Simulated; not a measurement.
# As_Si (+1) in a 126-atom cell of Si3N4 (P6_3/m), part 2 of 2

Wanted: the geometry of As_Si at charge +1 in Si3N4 (P6_3/m), and the states that it brings. We take a cell of 126 host atoms with 1 Si taken out and 1 As put in.

Plane-wave PAW DFT, PBEsol; relaxation and single points of a defect supercell at fixed charge in a uniform background.

So far: The starting structure; Geometry, PBEsol.

## 2. Geometry, PBEsol (continued)

Level of this step: plane-wave PAW DFT, PBEsol; relaxation of all atoms of a defect supercell at fixed charge in a uniform background; PAW set soft_1.

Relaxation path:

```tsv
step	energy less that of the first step (eV)	largest force component (eV/Å)
1	0.0000	3.4465
2	-3.2836	1.8980
3	-5.1499	0.2149
4	-5.1558	0.0723
5	-5.1567	0.0161
```

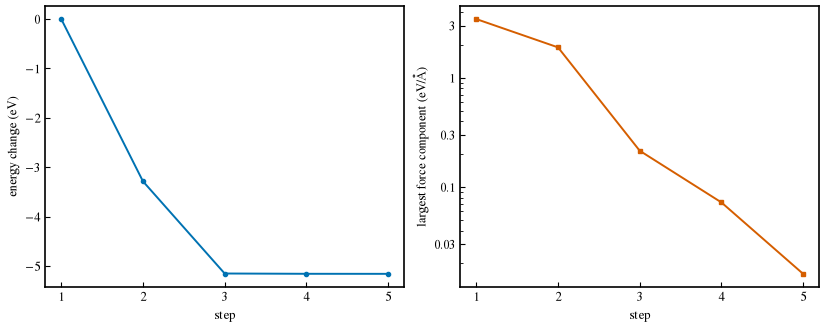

Energy and largest force along the relaxation.

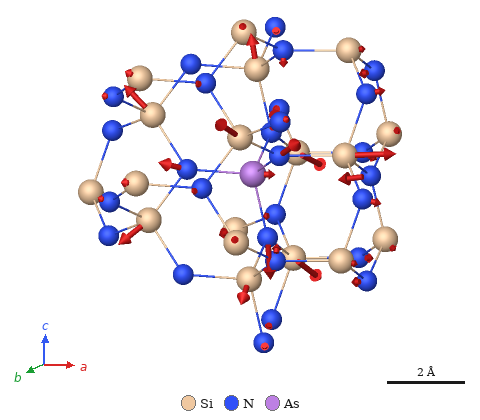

Displacements in the relaxation from the typed sites near the centre, exaggerated, the mean shift taken out; the longest in the cell stands for 0.06 Å.

The atoms that moved most (Å, from the sites as typed, ahead of the random displacement, the mean shift of all atoms taken out):

```tsv
atom	dx	dy	dz	length
Si89	-0.001	0.063	0.004	0.063
Si47	-0.001	0.062	-0.004	0.063
Si52	0.002	-0.055	0.000	0.055
Si56	0.050	0.016	0.000	0.053
N62	0.041	-0.031	0.000	0.052
N71	-0.012	0.030	-0.035	0.048
N113	-0.011	0.030	0.035	0.048
Si49	-0.022	-0.018	-0.027	0.040
```

The largest force component ends at 0.0161 eV/Å, within the tolerance of 0.02 eV/Å. The energy fell by 5.16 eV, counted from the randomly displaced start.

Neighbours of As44 at the end:

```tsv
atom	distance (Å)
N62	1.778
N113	1.783
N71	1.783
N67	1.785
Si86	2.940
Si2	2.940
Si56	3.037
N83	3.046
Si52	3.054
```

## 3. Single point on the relaxed structure

The relaxed structure is kept and the sampling changed to a 2×2×2 shifted mesh. This run also reports how far each state near the gap is spread.

The sampling is now a 2×2×2 shifted mesh.

qp1.point/input.yaml

```yaml
crystal:
  checkpoint: "../qp1.relax.run"
  host: checkpoint
total_charge: 1
basis:
  ecutwfc: 420
  xc_grid: 2
hamiltonian:
  xc: pbesol
  pseudopotentials: { kind: paw, paw: { folder: soft_1 }, xc_functional: pbe }
kpoints:
  mp_grid: { grid: [2, 2, 2], shift: [0.5, 0.5, 0.5] }
scf:
  occupations: { method: fermi_dirac, width: 0.01 }
  max_iter: 80
output:
  forces: true
  eigenvalues: true
  charged_corrections:
    epsilon: [4.29, 4.29, 4.37]
    static_epsilon: [8.29, 8.29, 8.25]
    defect_position: [0.352834, 0.473222, 0.583333]
  eigenstates: { localisation: true }
  populations: true
  band_densities: [{ bands: [v1, v1] }, { bands: [c1, c1] }]
  write_density: true
  write_potential: true
  volumetric_format: npy
checkpoint:
  read: "../qp1.relax.run"
  write: "../qp1.point.run"
  compress: false
  write_wavefunctions: false
  write_every: 100000
```

The run is started by

```bash
dft run input.yaml --threads 4 --pin off --max-ram 15073MiB --backend cpu --events-out ev --progress --plain --runs-dir out
```

Numbers of over 12 decimals in the logs are rounded to 6 here.

The program printed:

```text
[...]
crystal.checkpoint: the structure is that of <dir>, a `relax` run, at its step 5: its result, under pbesol at a charge of 1 e; 126 atoms read, 0 with a starting moment; crystal.structure_sha256 for this input is
[...]
Crystal: 126 atoms, lattice volume = 1318.628 Å³
Basis set: ecut = 420 eV, 25805 PW (Γ), exchange–correlation on 180×180×120 points (8 copies of the dense FFT grid, shifted against one another)
Bands: 419, of which v1, the nominal top of the filled ones, is band 293 counted from 1 (292 counted from 0)
Symmetry: 1 space group operations
[...]
k-points: 4 of 8 (time reversal used)
[...]
Stability of the state it starts from, as read at its close in the unpolarized treatment: not read negative (Ritz values of 1 − χ₀K, real part plus size of imaginary part, from 1.1 to 1.6, by its mixing steps under no symmetry)
[...]
iter 1 solved again at ethr=3.69e-8 eV; its pass at ethr=3.10e-3 eV (dr2=2.16e-4 eV) is discarded
[...]
SCF iter   4: F=-65160.879923 eV  HF=-65160.879923 eV  |F-HF|=2.12e-8  |Δ(HF+E_count)|=   4.87e-8  Δρ=1.05e-6  dr2=2.37e-8  ethr=1.71e-11  ⟨swp⟩=14.8  Hψ=11558  notcnv=0
SCF 1 converged in 4 iterations: F = -65160.879923 eV  dr2 = 2.37e-8
[...]
SCF converged after 4 iterations
Free energy (F): -65160.879923 eV
[...]
Internal energy: -65160.879923 eV  (E = F + TS)
E sigma→0 (E₀):  -65160.879923 eV
Fermi energy:    9.809172 eV
[...]
--- Forces (eV/Å), atoms counted from 1 ---
  atom   1  Si    -0.00177894     0.00804086    -0.00007748
  atom   2  Si     0.00376353    -0.00070855     0.00383814
  [... 41 atoms left out ...]
  atom  44  As     0.00758612     0.01583127    -0.00035795
  [... 7 atoms left out ...]
  atom  52  Si     0.00182307    -0.00798538     0.00045383
  [... 3 atoms left out ...]
  atom  56  Si     0.00391138    -0.00812886    -0.00066839
  [... 5 atoms left out ...]
  atom  62  N     -0.00078721    -0.00275753    -0.00046463
  [... 4 atoms left out ...]
  atom  67  N     -0.00499197     0.00517132    -0.00011930
  [... 3 atoms left out ...]
  atom  71  N     -0.00124190     0.00360885    -0.00836692
  [... 11 atoms left out ...]
  atom  83  N      0.00424912     0.00630861    -0.00029782
  [... 2 atoms left out ...]
  atom  86  Si     0.00455197    -0.00040019    -0.00236975
  [... 26 atoms left out ...]
  atom 113  N     -0.00345003     0.00370365     0.00846829
  [... 13 atoms left out ...]
  max |Σ_I F_I| component: 1.14e-5 eV/Å
[...]
F Makov-Payne    = n/a  (the rows are of the electrons' constant alone; dft place-levels tells what screens the charge)
[...]
--- Band table (eV) ---
[...]
[... further k-points left out ...]
--- Löwdin populations: 126 sites ---
  site symbol       q [e]
     0     Si      2.6387
     1     Si      2.6469
  [... 41 atoms left out ...]
    43     As     13.3789
  [... 7 atoms left out ...]
    51     Si      2.6444
  [... 3 atoms left out ...]
    55     Si      2.6441
  [... 5 atoms left out ...]
    61      N      5.8575
  [... 4 atoms left out ...]
    66      N      5.8618
  [... 3 atoms left out ...]
    70      N      5.8479
  [... 11 atoms left out ...]
    82      N      5.9044
  [... 2 atoms left out ...]
    85     Si      2.6470
  [... 26 atoms left out ...]
   112      N      5.8479
  [... 13 atoms left out ...]
  spilling = 0.013774 (of n_electrons = 586.000000)
--- Band densities, each state counted as filled ---
  window                                       electrons  max residual (eV)  cut levels
  bands: [v1, v1]                               2.000000             1.9e-9           0
  bands: [c1, c1]                               2.000000             7.8e-5           0
```

The job ended after 3.6 min (4 threads of Arm Neoverse V1, shared host; peak memory 9 GiB).

Under PBEsol at a 2×2×2 shifted mesh the largest force component on this structure is 0.02 eV/Å.

From eigenstates.tsv, first k-point; energies on the run's zero. The participation number counts the atoms that a state is spread over, of 126; bands count from 0.

```tsv
spin	band	energy (eV)	occupation	participation	largest share on	share
both	287	7.673	2.00	21.6	N22	0.08
both	288	7.731	2.00	59.3	N124	0.03
both	289	7.796	2.00	29.3	N24	0.08
both	290	7.894	2.00	26.9	N19	0.08
both	291	7.922	2.00	72.5	N21	0.02
both	292	7.987	2.00	42.0	N63	0.05
both	293	11.543	0.00	9.8	As44	0.23
both	294	12.499	0.00	33.1	As44	0.12
both	295	12.567	0.00	18.0	As44	0.18
both	296	12.785	0.00	96.5	Si52	0.02
both	297	12.872	0.00	98.7	As44	0.03
```

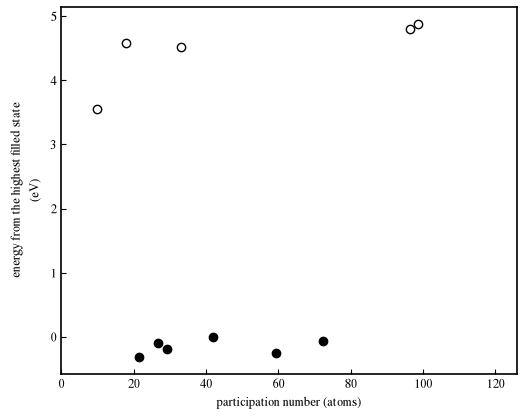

States next to the filling edge at the first k-point: energy against spread. Filled marks are occupied, open marks empty.

Under PBEsol at the first k-point of a 2×2×2 shifted mesh, the highest filled state is spread over 42 of 126 atoms, and the lowest empty one, 3.56 eV above it, is spread over 10 of 126 atoms.

Löwdin populations of the atoms near the centre, and their excess over far atoms of the same element, which can also hold differences between inequivalent host sites (the log counts sites from 0):

```tsv
atom	distance from the centre (Å)	electrons	excess
As44	0.01	13.379	-
N67	1.77	5.862	-0.039
N71	1.78	5.848	-0.053
N62	1.78	5.857	-0.043
N113	1.79	5.848	-0.053
Si2	2.94	2.647	0.008
Si86	2.94	2.647	0.008
Si56	3.05	2.644	0.005
```

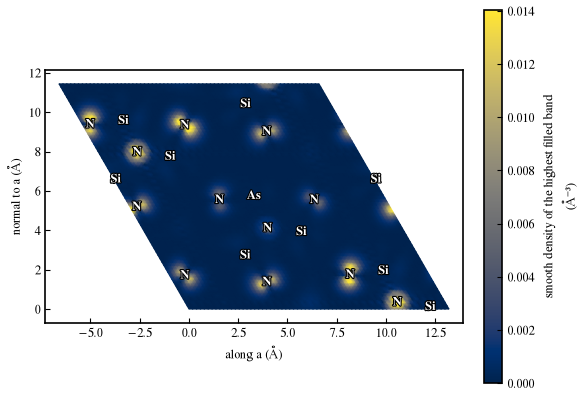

Smooth density of the highest filled band in the ab plane at fractional z = 0.583, through the centre, with atoms of Si and As and N within 0.45 Å of it.

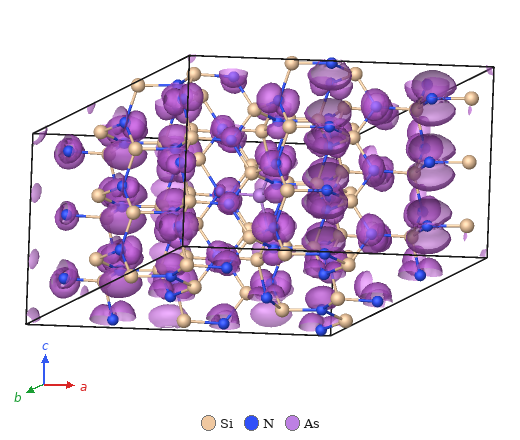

Surface of smooth density of the highest filled band = 0.0032 Å⁻³, which holds about 70 % of the integral of its size.

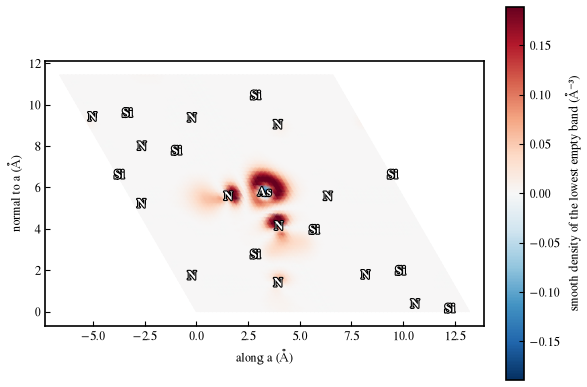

Smooth density of the lowest empty band in the ab plane at fractional z = 0.583, through the centre, with atoms of Si and As and N within 0.45 Å of it.

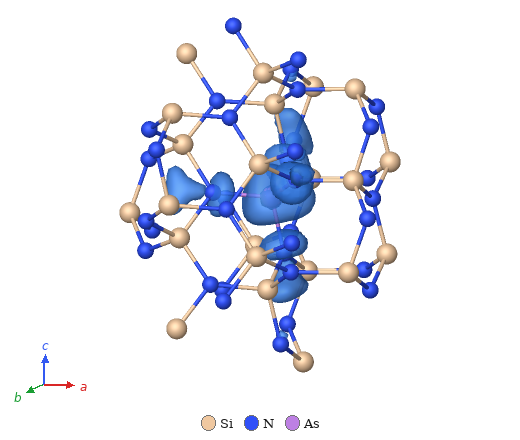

Surfaces of smooth density of the lowest empty band = ±0.041 Å⁻³, which hold about 50 % of the integral of its size. The two colours are the two signs. Atoms within 5.5 Å of the centre are drawn.

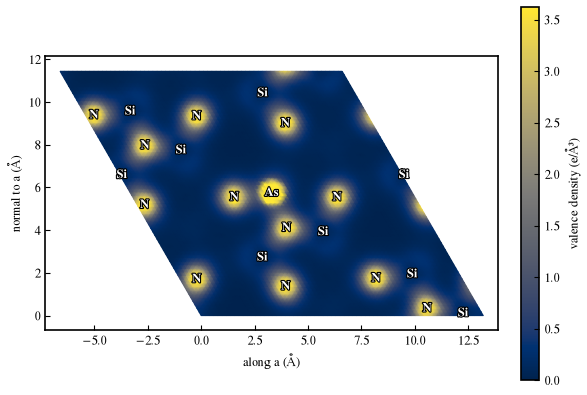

Valence density in the ab plane at fractional z = 0.583, through the centre, with atoms of Si and As and N within 0.45 Å of it. It is the smooth field of the valence electrons, not physical close to the nuclei.

From the caveats of place-levels on the PBEsol run of this state at a 2×2×2 shifted mesh, each cut to its opening words:

- charge +1: it parts from the run at its places by a charge that spreads by about 1.7 Å along one vector (1.5 Å or more is wide), by its potential at epsilon [4.29, 4.29, [...]

## 4. Results

| Property | Result |
| --- | --- |
| charge | +1 |
| total moment | none, the run has no spin polarisation |
| energy gained in the first finished relaxation of this state as set up | 5.16 eV, from the randomly displaced start |
| largest displacement from the ideal sites | 0.06 Å |
| neighbours of As44 | N 1.78, N 1.78, N 1.78, N 1.79, Si 2.94, Si 2.94 Å |
| move of As44 off its site | 0.01 Å |
| highest filled state at the first k-point | spread over 42 of 126 atoms |
| lowest empty state at the first k-point | 3.56 eV above it, spread over 10 of 126 atoms |

**Reading.** At charge +1 the cell relaxes by 5.16 eV from its start (a figure that depends in part on that start) in its first finished relaxation; after the last one (PBEsol) atoms stand up to 0.06 Å from the ideal sites; at the first k-point the highest filled state is spread over 42 of 126 atoms and the lowest empty one lies 3.56 eV above it. place-levels (PBEsol) holds charge +1 at 0 μB, and puts (+1/0) at 2.66 eV (no change of the lowest state) above the valence top, with a gap of 4.19 eV. The energy fell by 5.157 eV from the randomly displaced start; against the sites as typed, Si89 ends farthest off, by 0.06 Å, once the mean shift is taken out. Against a neutral run at the same places, place-levels reads the difference in charge as wide (1.69 Å where it is widest against the cell, wide from 1.51 Å); the carrier so read can be that of either run. What this leaves open: the images are only 8.7 Å apart; PBEsol makes the gap too small and tends to spread out bound carriers.

[Logs are printed without paths, hosts, clocks, repeated set-up lines and the standing remarks that a program may print on its own settings, such as how far it seeks lower states.]

[Hosts, paths, dates, database ids (printed as entryN), source tags and the programs' standing remarks are cut or masked in the printed files.]

[A defect's name tells the site on which it was built; relaxed atoms can leave that site.]

[For some hosts the program warned that the k-mesh of the response run may be too coarse for force constants and the static dielectric constant; such warnings are not shown here.]
